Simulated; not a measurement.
**C3H4F4O: a spread of methods and bases**

How do the results and run time of C3H4F4O respond when the settings are drawn wide?

Program: an electronic-structure code, Gaussian basis. Level of theory: the settings change from run to run. These are calculated values, not measurements.

## Step 1: The molecule

An earlier PBE0-D4 in a triple-zeta def2 set relaxation fixed the geometry.

SMILES `FCOC(F)C(F)F`, 12 atoms, charge 0, spin multiplicity 1.

Atoms are counted from 1 here; the program's logs count them from 0.

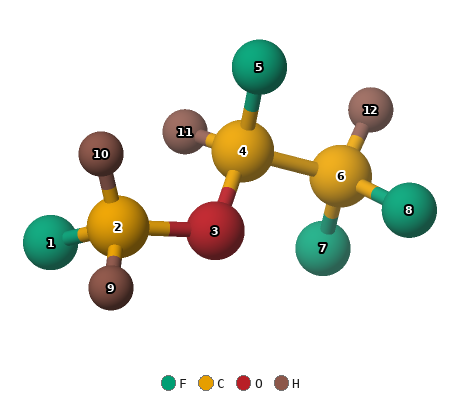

The structure; fluorine teal, carbon amber, oxygen red, hydrogen brown; atoms are numbered from 1 in the order of the file.

## Step 2: wB97X/def2-mTZVPP

The input, in.yaml:

```yaml
crystal:
  periodic: [false, false, false]
  atoms:
    - {symbol: F, position_ang: [-1.028700, -2.202186, 0.447916]}
    - {symbol: C, position_ang: [-0.766351, -1.141158, 1.276263]}
    - {symbol: O, position_ang: [0.223426, -0.339066, 0.733540]}
    - {symbol: C, position_ang: [-0.154629, 0.382314, -0.369686]}
    - {symbol: F, position_ang: [-0.956148, 1.438897, -0.004376]}
    - {symbol: C, position_ang: [1.086605, 0.953715, -1.039562]}
    - {symbol: F, position_ang: [1.793872, -0.056160, -1.588998]}
    - {symbol: F, position_ang: [1.864720, 1.581878, -0.141050]}
    - {symbol: H, position_ang: [-0.374563, -1.522721, 2.218534]}
    - {symbol: H, position_ang: [-1.702097, -0.591273, 1.413687]}
    - {symbol: H, position_ang: [-0.718121, -0.223865, -1.087605]}
    - {symbol: H, position_ang: [0.808886, 1.664427, -1.824664]}
basis:
  gaussian: {orbitals: def2-mTZVPP}
hamiltonian: {xc: {name: wB97X}}
output: {forces: true}
```

Command:

```sh
$ dft run in.yaml --threads 4 --pin off --events-out ev --progress --plain --max-ram 11315MiB
```

The program printed:

```text
Functional definition: wB97X
  name "wB97X"
  cite "Chai & Head-Gordon, J. Chem. Phys. 128, 084106 (2008) doi:10.1063/1.2834918"
  cite "Becke, J. Chem. Phys. 107, 8554 (1997) doi:10.1063/1.475007"
  parameter omega = 0.3/bohr
  parameter cx = 0.157706
  parameter cx1 = 0.726479
  parameter cx2 = 1.04760
  parameter cx3 = -5.70635
  parameter cx4 = 13.2794
  parameter css1 = -4.33879
  parameter css2 = 18.2308
  parameter css3 = -31.7430
  parameter css4 = 17.2901
  parameter cos1 = 2.37031
  parameter cos2 = -11.3995
  parameter cos3 = 6.58405
  parameter cos4 = -3.78132
  # The coefficients of nought are those of the uniform gas.
  exchange = spin_sum(e_x_unif_sr(omega)*poly(b97_u_x, 1 - cx, cx1, cx2, cx3, cx4)) + cx*exact_x_sr(omega)
      + exact_x_lr(omega)
  correlation = spin_sum(e_c_pw_same_spin*poly(b97_u_same, 1, css1, css2, css3, css4))
      + integral(e_c_pw_opposite_spin*poly(b97_u_opposite, 1, cos1, cos2, cos3, cos4))
1543 factors; their error is unknown
420 factors; integrals over basis functions are off by at most 5.8e-6 eV
mean field evaluation 1: about -16088.8482 eV, gradient 5.5e1 eV
mean field evaluation 2: about -16088.9409 eV, gradient 5.9e1 eV
mean field evaluation 4: about -16093.2681 eV, gradient 1.2e0 eV
mean field evaluation 8: about -16093.2763 eV, gradient 6.7e-2 eV
mean field evaluation 16: about -16093.2763 eV, gradient 2.0e-5 eV
mean field -16093.27631585 eV, -591.4169961930 hartree, gradient 2.1e-5 eV, S^2 0.000000; 0 other end points of the search recorded, 0 dependent functions left out
the calculation of the forces begins
reference -16093.27629281 eV, -591.4169953461 hartree; 33, 33 occupied and 164, 164 virtual orbitals, 1543 factors
Total energy: -16093.27629281 eV, -591.4169953461 hartree
Atom 0 at    -1.028700    -2.202186     0.447916 Å, force    -0.059988    -0.239644    -0.203901 eV/Å
Atom 1 at    -0.766351    -1.141158     1.276263 Å, force    -0.062151     0.133732     0.343198 eV/Å
Atom 2 at     0.223426    -0.339066     0.733540 Å, force     0.153967     0.012838     0.055974 eV/Å
Atom 3 at    -0.154629     0.382314    -0.369686 Å, force     0.070491    -0.201077    -0.207210 eV/Å
Atom 4 at    -0.956148     1.438897    -0.004376 Å, force    -0.170156     0.229853     0.085366 eV/Å
Atom 5 at     1.086605     0.953715    -1.039562 Å, force    -0.285581     0.181799    -0.149858 eV/Å
Atom 6 at     1.793872    -0.056160    -1.588998 Å, force     0.161767    -0.248662    -0.128131 eV/Å
Atom 7 at     1.864720     1.581878    -0.141050 Å, force     0.184811     0.149809     0.220474 eV/Å
Atom 8 at    -0.374563    -1.522721     2.218534 Å, force    -0.004794    -0.008864    -0.014677 eV/Å
Atom 9 at    -1.702097    -0.591273     1.413687 Å, force    -0.000224     0.003278    -0.011835 eV/Å
Atom 10 at    -0.718121    -0.223865    -1.087605 Å, force    -0.007477    -0.005827     0.003419 eV/Å
Atom 11 at     0.808886     1.664427    -1.824664 Å, force     0.019335    -0.007236     0.007182 eV/Å
Dipole moment:    -0.351384     0.042217    -0.014665 e Å
```

Run time: 8.5 s. Hardware: 4 threads of Arm Neoverse V1, shared host; peak memory 0.75 GiB.

Largest force 0.374 eV/Å, dipole 1.70 D.

## Step 3: HF/def2-mTZVPP

This run has multiplicity 3, restricted open-shell orbitals, coordinates scaled by 0.96, high accuracy.

The input, in.yaml:

```yaml
crystal:
  periodic: [false, false, false]
  atoms:
    - {symbol: F, position_ang: [-0.987552, -2.114099, 0.429999]}
    - {symbol: C, position_ang: [-0.735697, -1.095512, 1.225213]}
    - {symbol: O, position_ang: [0.214489, -0.325503, 0.704198]}
    - {symbol: C, position_ang: [-0.148443, 0.367021, -0.354899]}
    - {symbol: F, position_ang: [-0.917902, 1.381341, -0.004201]}
    - {symbol: C, position_ang: [1.043141, 0.915566, -0.997979]}
    - {symbol: F, position_ang: [1.722118, -0.053914, -1.525438]}
    - {symbol: F, position_ang: [1.790131, 1.518603, -0.135408]}
    - {symbol: H, position_ang: [-0.359580, -1.461812, 2.129792]}
    - {symbol: H, position_ang: [-1.634014, -0.567622, 1.357139]}
    - {symbol: H, position_ang: [-0.689396, -0.214910, -1.044100]}
    - {symbol: H, position_ang: [0.776530, 1.597850, -1.751677]}
basis:
  gaussian: {orbitals: def2-mTZVPP}
magnetization: {spin_polarized: false, initial_magnetization: 2}
hamiltonian: {xc: {name: HF}}
accuracy: high
output: {forces: true}
```

Launched as before.

The program printed:

```text
Functional definition: HF
  name "HF"
  cite "Fock, Z. Phys. 61, 126 (1930) doi:10.1007/BF01340294"
  parent pbe
  exchange = exact_x
  correlation = 0
4143 factors; integrals over basis functions are off by at most 1.8e-8 eV
mean field evaluation 1: about -16004.1511 eV, gradient 4.7e1 eV
mean field evaluation 2: about -16004.2683 eV, gradient 4.7e1 eV
mean field evaluation 4: about -16008.9357 eV, gradient 6.6e0 eV
mean field evaluation 8: about -16009.1110 eV, gradient 1.0e0 eV
mean field evaluation 16: about -16009.1311 eV, gradient 2.2e-1 eV
mean field evaluation 32: about -16009.2526 eV, gradient 4.6e-3 eV
mean field evaluation 64: about -16009.2332 eV, gradient 6.0e-1 eV
mean field evaluation 96: about -16009.8848 eV, gradient 2.0e0 eV
mean field evaluation 128: about -16008.6937 eV, gradient 4.4e0 eV
mean field evaluation 160: about -16009.2473 eV, gradient 6.8e-1 eV
mean field evaluation 192: about -16009.2431 eV, gradient 1.4e0 eV
mean field evaluation 224: about -16008.9444 eV, gradient 1.2e0 eV
mean field evaluation 256: about -16008.1608 eV, gradient 7.1e0 eV
mean field evaluation 288: about -16007.4566 eV, gradient 1.1e1 eV
mean field evaluation 320: about -16009.0976 eV, gradient 6.7e-1 eV
mean field evaluation 352: about -16009.5308 eV, gradient 1.3e0 eV
mean field evaluation 384: about -16002.2675 eV, gradient 4.6e1 eV
mean field evaluation 416: about -16009.5655 eV, gradient 1.1e0 eV
mean field evaluation 448: about -16009.7326 eV, gradient 3.7e-1 eV
mean field evaluation 480: about -16009.8484 eV, gradient 1.3e0 eV
mean field evaluation 512: about -16010.0001 eV, gradient 2.1e-1 eV
mean field evaluation 544: about -16009.1813 eV, gradient 1.7e0 eV
mean field evaluation 576: about -16007.9536 eV, gradient 4.5e0 eV
mean field evaluation 608: about -16008.9689 eV, gradient 2.7e0 eV
mean field evaluation 640: about -16008.9003 eV, gradient 1.7e0 eV
mean field evaluation 672: about -16002.7158 eV, gradient 4.4e1 eV
mean field evaluation 704: about -16004.6285 eV, gradient 1.4e1 eV
mean field evaluation 736: about -16009.7098 eV, gradient 3.9e-1 eV
mean field evaluation 768: about -16009.1451 eV, gradient 1.7e-1 eV
mean field -16010.00451665 eV, -588.3568140162 hartree, gradient 2.8e-8 eV, S^2 2.000000; 5 other end points of the search recorded, 0 dependent functions left out
the calculation of the forces begins
reference -16010.00451665 eV, -588.3568140162 hartree; 34, 32 occupied and 163, 165 virtual orbitals, 4143 factors
Total energy: -16010.00451665 eV, -588.3568140162 hartree
Atom 0 at    -0.987552    -2.114099     0.429999 Å, force    -0.042761    -1.648957    -1.292714 eV/Å
Atom 1 at    -0.735697    -1.095512     1.225213 Å, force    -2.982063    -3.026741     4.011166 eV/Å
Atom 2 at     0.214489    -0.325503     0.704198 Å, force     3.527811     0.106542     1.641553 eV/Å
Atom 3 at    -0.148443     0.367021    -0.354899 Å, force    -0.091268     3.054653    -5.490433 eV/Å
Atom 4 at    -0.917902     1.381341    -0.004201 Å, force    -1.103797     1.284205     0.976062 eV/Å
Atom 5 at     1.043141     0.915566    -0.997979 Å, force    -1.010247     0.905887    -0.214398 eV/Å
Atom 6 at     1.722118    -0.053914    -1.525438 Å, force     1.612691    -2.035113    -0.924338 eV/Å
Atom 7 at     1.790131     1.518603    -0.135408 Å, force     2.212527     1.485663     1.856435 eV/Å
Atom 8 at    -0.359580    -1.461812     2.129792 Å, force     0.927580    -0.863486     1.041072 eV/Å
Atom 9 at    -1.634014    -0.567622     1.357139 Å, force    -1.112378     1.548392    -0.466323 eV/Å
Atom 10 at    -0.689396    -0.214910    -1.044100 Å, force    -1.432255    -1.553693    -0.229701 eV/Å
Atom 11 at     0.776530     1.597850    -1.751677 Å, force    -0.505842     0.742648    -0.908379 eV/Å
Dipole moment:     0.337931     0.138592     0.303251 e Å
```

It took 1.7 min on 4 threads of Arm Neoverse V1, shared host; peak memory 1.4 GiB.

Largest force 6.284 eV/Å, dipole 2.28 D.

## Step 4: SPW92/def2-TZVPD

Options: high accuracy.

The input, in.yaml:

```yaml
crystal:
  periodic: [false, false, false]
  atoms:
    - {symbol: F, position_ang: [-1.028700, -2.202186, 0.447916]}
    - {symbol: C, position_ang: [-0.766351, -1.141158, 1.276263]}
    - {symbol: O, position_ang: [0.223426, -0.339066, 0.733540]}
    - {symbol: C, position_ang: [-0.154629, 0.382314, -0.369686]}
    - {symbol: F, position_ang: [-0.956148, 1.438897, -0.004376]}
    - {symbol: C, position_ang: [1.086605, 0.953715, -1.039562]}
    - {symbol: F, position_ang: [1.793872, -0.056160, -1.588998]}
    - {symbol: F, position_ang: [1.864720, 1.581878, -0.141050]}
    - {symbol: H, position_ang: [-0.374563, -1.522721, 2.218534]}
    - {symbol: H, position_ang: [-1.702097, -0.591273, 1.413687]}
    - {symbol: H, position_ang: [-0.718121, -0.223865, -1.087605]}
    - {symbol: H, position_ang: [0.808886, 1.664427, -1.824664]}
basis:
  gaussian: {orbitals: def2-TZVPD}
hamiltonian: {xc: {name: SPW92}}
accuracy: high
```

Launched as before.

The program printed:

```text
Functional definition: SPW92
  name "SPW92"
  cite "Dirac, Proc. Camb. Phil. Soc. 26, 376 (1930) doi:10.1017/S0305004100016108"
  cite "Slater, Phys. Rev. 81, 385 (1951) doi:10.1103/PhysRev.81.385"
  cite "Perdew & Wang, Phys. Rev. B 45, 13244 (1992) doi:10.1103/PhysRevB.45.13244"
  exchange = slater_x
  correlation = pw_c
5701 factors; integrals over basis functions are off by at most 4.3e-9 eV
mean field evaluation 1: about -15979.2233 eV, gradient 5.8e1 eV
mean field evaluation 2: about -15971.1274 eV, gradient 8.9e1 eV
mean field evaluation 4: about -15985.1960 eV, gradient 5.9e0 eV
mean field evaluation 8: about -15985.2506 eV, gradient 2.1e-1 eV
mean field evaluation 16: about -15985.2507 eV, gradient 1.6e-4 eV
mean field -15985.25068091 eV, -587.4471273315 hartree, gradient 3.6e-8 eV, S^2 0.000000; 0 other end points of the search recorded, 0 dependent functions left out
reference -15985.25068654 eV, -587.4471275382 hartree; 33, 33 occupied and 314, 314 virtual orbitals, 5701 factors
Total energy: -15985.25068654 eV, -587.4471275382 hartree
```

Wall time 35 s (4 threads of Arm Neoverse V1, shared host); peak memory 3.9 GiB.

## Step 5: RPA/STO-3G

Options: density fitting with cc-pVTZ-jkfit.

in.yaml, as its differences from that of step 4:

```diff
@@ -16,4 +16,4 @@
 basis:
-  gaussian: {orbitals: def2-TZVPD}
-hamiltonian: {xc: {name: SPW92}}
-accuracy: high
+  gaussian: {orbitals: STO-3G, fitting: {mean_field: cc-pVTZ-jkfit}}
+hamiltonian: {xc: {name: HF}}
+correlation: {method: rpa}
```

The command is unchanged.

The program printed:

```text
Functional definition: HF
  name "HF"
  cite "Fock, Z. Phys. 61, 126 (1930) doi:10.1007/BF01340294"
  parent pbe
  exchange = exact_x
  correlation = 0
752 factors; integrals over basis functions are off by at most 8.1e-4 eV
mean field evaluation 1: about -15788.9271 eV, gradient 4.7e1 eV
mean field evaluation 2: about -15796.3015 eV, gradient 1.4e1 eV
mean field evaluation 4: about -15796.8906 eV, gradient 4.1e-1 eV
mean field -15796.89146536 eV, -580.5250538345 hartree, gradient 1.9e-6 eV, S^2 0.000000; 0 other end points of the search recorded, 0 dependent functions left out
8 core orbitals not correlated: weight in the atoms' cores, before any rotation towards them, 1.000 or more for the frozen orbitals, at most 0.000 for the correlated occupied ones
reference -15796.89146536 eV, -580.5250538345 hartree; 25, 25 occupied and 11, 11 virtual orbitals, 752 factors
Total energy: -15805.46774211 eV, -580.8402261918 hartree
```

Run time: 0.3 s. Hardware: 4 threads of Arm Neoverse V1, shared host; peak memory 0.58 GiB.

## Step 6: wB97X-V/x2c-TZVPPall

Set apart from the defaults: charge +1, multiplicity 2, restricted open-shell orbitals.

in.yaml, as its differences from that of step 5:

```diff
@@ -16,4 +16,5 @@
 basis:
-  gaussian: {orbitals: STO-3G, fitting: {mean_field: cc-pVTZ-jkfit}}
-hamiltonian: {xc: {name: HF}}
-correlation: {method: rpa}
+  gaussian: {orbitals: x2c-TZVPPall}
+total_charge: 1
+magnetization: {spin_polarized: false, initial_magnetization: 1}
+hamiltonian: {xc: {name: wB97X-V}}
```

Same command.

The program printed:

```text
Functional definition: wB97X-V
  name "wB97X-V"
  cite "Mardirossian & Head-Gordon, Phys. Chem. Chem. Phys. 16, 9904 (2014) doi:10.1039/C3CP54374A"
  cite "Becke, J. Chem. Phys. 107, 8554 (1997) doi:10.1063/1.475007"
  cite "Vydrov & Van Voorhis, J. Chem. Phys. 133, 244103 (2010) doi:10.1063/1.3521275"
  parameter omega = 0.3/bohr
  parameter cx = 0.167
  parameter cx1 = 0.603
  parameter cx2 = 1.194
  parameter css0 = 0.556
  parameter css1 = -0.257
  parameter cos0 = 1.219
  parameter cos1 = -1.850
  parameter b = 6.0
  parameter c = 0.01
  exchange = spin_sum(e_x_unif_sr(omega)*poly(b97_u_x, 1 - cx, cx1, cx2)) + cx*exact_x_sr(omega) + exact_x_lr(omega)
  correlation = spin_sum(e_c_pw_same_spin*poly(b97_u_same, css0, css1))
      + integral(e_c_pw_opposite_spin*poly(b97_u_opposite, cos0, cos1)) + vv10(b, c)
1551 factors; their error is unknown
336 factors; integrals over basis functions are off by at most 6.1e-6 eV
mean field evaluation 1: about -16085.0321 eV, gradient 6.8e1 eV
mean field evaluation 2: about -16082.4691 eV, gradient 8.3e1 eV
mean field evaluation 4: about -16092.0164 eV, gradient 7.7e0 eV
mean field evaluation 8: about -16092.1941 eV, gradient 1.3e0 eV
mean field evaluation 16: about -16092.2484 eV, gradient 2.7e-1 eV
mean field evaluation 32: about -16092.2926 eV, gradient 1.5e-2 eV
mean field evaluation 64: about -16091.6480 eV, gradient 1.1e1 eV
mean field -16092.29260939 eV, -591.3808456475 hartree, gradient 9.2e-6 eV, S^2 0.750000; 4 other end points of the search recorded, 0 dependent functions left out
reference -16092.29260777 eV, -591.3808455880 hartree; 33, 32 occupied and 271, 272 virtual orbitals, 1551 factors
Total energy: -16092.29260777 eV, -591.3808455880 hartree
Relativity: scalar
```

It took 100 s on 4 threads of Arm Neoverse V1, shared host; peak memory 2.1 GiB.

## Step 7: r2SCAN0/def2-TZVP

Options: high accuracy.

in.yaml, as its differences from that of step 6:

```diff
@@ -16,5 +16,5 @@
 basis:
-  gaussian: {orbitals: x2c-TZVPPall}
-total_charge: 1
-magnetization: {spin_polarized: false, initial_magnetization: 1}
-hamiltonian: {xc: {name: wB97X-V}}
+  gaussian: {orbitals: def2-TZVP}
+hamiltonian: {xc: {name: r2SCAN0}}
+accuracy: high
+output: {forces: true}
```

Launched as before.

The program printed:

```text
Functional definition: r2SCAN0
  name "r2SCAN0"
  cite "Bursch, Neugebauer, Ehlert & Grimme, J. Chem. Phys. 156, 134105 (2022) doi:10.1063/5.0086040"
  cite "Furness, Kaplan, Ning, Perdew & Sun, J. Phys. Chem. Lett. 11, 8208 (2020) doi:10.1021/acs.jpclett.0c02405"
  cite "Furness, Kaplan, Ning, Perdew & Sun, J. Phys. Chem. Lett. 11, 9248 (2020) doi:10.1021/acs.jpclett.0c03077"
  parent r2scan
  parameter a = 0.25
  parameter k0 = 0.174
  parameter k1 = 0.065
  parameter a1 = 4.9479
  exchange = (1 - a)*r2scan_x(k0 = k0, k1 = k1, a1 = a1) + a*exact_x
  correlation = r2scan_c
4941 factors; integrals over basis functions are off by at most 3.1e-8 eV
mean field evaluation 1: about -16084.5394 eV, gradient 4.7e1 eV
mean field evaluation 2: about -16084.0588 eV, gradient 5.1e1 eV
mean field evaluation 4: about -16087.5837 eV, gradient 1.9e0 eV
mean field evaluation 8: about -16087.9529 eV, gradient 2.4e-1 eV
mean field evaluation 16: about -16087.9530 eV, gradient 7.5e-5 eV
mean field -16087.95299870 eV, -591.2213678959 hartree, gradient 8.4e-8 eV, S^2 0.000000; 0 other end points of the search recorded, 0 dependent functions left out
the calculation of the forces begins
reference -16087.95299932 eV, -591.2213679188 hartree; 33, 33 occupied and 239, 239 virtual orbitals, 4941 factors
Total energy: -16087.95299932 eV, -591.2213679188 hartree
Atom 0 at    -1.028700    -2.202186     0.447916 Å, force     0.069439     0.202209     0.107667 eV/Å
Atom 1 at    -0.766351    -1.141158     1.276263 Å, force    -0.036196    -0.017700     0.052982 eV/Å
Atom 2 at     0.223426    -0.339066     0.733540 Å, force    -0.143147     0.020095    -0.111243 eV/Å
Atom 3 at    -0.154629     0.382314    -0.369686 Å, force    -0.018504    -0.035168    -0.007689 eV/Å
Atom 4 at    -0.956148     1.438897    -0.004376 Å, force     0.169197    -0.183241    -0.033899 eV/Å
Atom 5 at     1.086605     0.953715    -1.039562 Å, force     0.034977     0.046532    -0.017884 eV/Å
Atom 6 at     1.793872    -0.056160    -1.588998 Å, force    -0.133016     0.189735     0.151824 eV/Å
Atom 7 at     1.864720     1.581878    -0.141050 Å, force    -0.154853    -0.163329    -0.159711 eV/Å
Atom 8 at    -0.374563    -1.522721     2.218534 Å, force    -0.058170     0.046757    -0.166864 eV/Å
Atom 9 at    -1.702097    -0.591273     1.413687 Å, force     0.142344    -0.078751    -0.047377 eV/Å
Atom 10 at    -0.718121    -0.223865    -1.087605 Å, force     0.073807     0.081513     0.109661 eV/Å
Atom 11 at     0.808886     1.664427    -1.824664 Å, force     0.054122    -0.108654     0.122532 eV/Å
Dipole moment:    -0.344554     0.042191    -0.013506 e Å
```

Run time: 41 s. Hardware: 4 threads of Arm Neoverse V1, shared host; peak memory 2.4 GiB.

Largest force 0.277 eV/Å, dipole 1.67 D.

## Step 8: r2SCANh/def2-TZVP

Options: high accuracy, the search for lower states set to full.

in.yaml, as its differences from that of step 7:

```diff
@@ -17,4 +17,5 @@
   gaussian: {orbitals: def2-TZVP}
-hamiltonian: {xc: {name: r2SCAN0}}
+hamiltonian: {xc: {name: r2SCANh}}
 accuracy: high
+scf: {lower_state_search: full}
 output: {forces: true}
```

Same command.

The program printed:

```text
Functional definition: r2SCANh
  name "r2SCANh"
  cite "Bursch, Neugebauer, Ehlert & Grimme, J. Chem. Phys. 156, 134105 (2022) doi:10.1063/5.0086040"
  cite "Furness, Kaplan, Ning, Perdew & Sun, J. Phys. Chem. Lett. 11, 8208 (2020) doi:10.1021/acs.jpclett.0c02405"
  cite "Furness, Kaplan, Ning, Perdew & Sun, J. Phys. Chem. Lett. 11, 9248 (2020) doi:10.1021/acs.jpclett.0c03077"
  parent r2scan
  parameter a = 0.1
  parameter k0 = 0.174
  parameter k1 = 0.065
  parameter a1 = 4.9479
  exchange = (1 - a)*r2scan_x(k0 = k0, k1 = k1, a1 = a1) + a*exact_x
  correlation = r2scan_c
4941 factors; integrals over basis functions are off by at most 3.1e-8 eV
mean field evaluation 1: about -16085.3557 eV, gradient 5.0e1 eV
mean field evaluation 2: about -16085.4990 eV, gradient 5.0e1 eV
mean field evaluation 4: about -16089.0067 eV, gradient 1.1e1 eV
mean field evaluation 8: about -16089.2071 eV, gradient 3.3e-1 eV
mean field evaluation 16: about -16089.2073 eV, gradient 2.3e-5 eV
mean field -16089.20728783 eV, -591.2674621712 hartree, gradient 2.1e-8 eV, S^2 0.000000; 0 other end points of the search recorded, 0 dependent functions left out
the calculation of the forces begins
reference -16089.20728855 eV, -591.2674621977 hartree; 33, 33 occupied and 239, 239 virtual orbitals, 4941 factors
Total energy: -16089.20728855 eV, -591.2674621977 hartree
Atom 0 at    -1.028700    -2.202186     0.447916 Å, force    -0.010638    -0.087691    -0.097345 eV/Å
Atom 1 at    -0.766351    -1.141158     1.276263 Å, force    -0.115718     0.048654     0.225900 eV/Å
Atom 2 at     0.223426    -0.339066     0.733540 Å, force     0.175127     0.028662     0.035877 eV/Å
Atom 3 at    -0.154629     0.382314    -0.369686 Å, force     0.020163    -0.125693    -0.183013 eV/Å
Atom 4 at    -0.956148     1.438897    -0.004376 Å, force    -0.060632     0.115947     0.059121 eV/Å
Atom 5 at     1.086605     0.953715    -1.039562 Å, force    -0.172902     0.102519    -0.084372 eV/Å
Atom 6 at     1.793872    -0.056160    -1.588998 Å, force     0.064831    -0.097899    -0.016120 eV/Å
Atom 7 at     1.864720     1.581878    -0.141050 Å, force     0.055572     0.026833     0.095653 eV/Å
Atom 8 at    -0.374563    -1.522721     2.218534 Å, force    -0.009468     0.013416    -0.057617 eV/Å
Atom 9 at    -1.702097    -0.591273     1.413687 Å, force     0.033768    -0.014344    -0.025224 eV/Å
Atom 10 at    -0.718121    -0.223865    -1.087605 Å, force     0.006833     0.009229     0.022298 eV/Å
Atom 11 at     0.808886     1.664427    -1.824664 Å, force     0.013064    -0.019633     0.024842 eV/Å
Dipole moment:    -0.331875     0.039470    -0.010783 e Å
```

Run time: 38 s. Hardware: 4 threads of Arm Neoverse V1, shared host; peak memory 2.4 GiB.

Largest force 0.258 eV/Å, dipole 1.61 D.

[end of part 1 of 2]
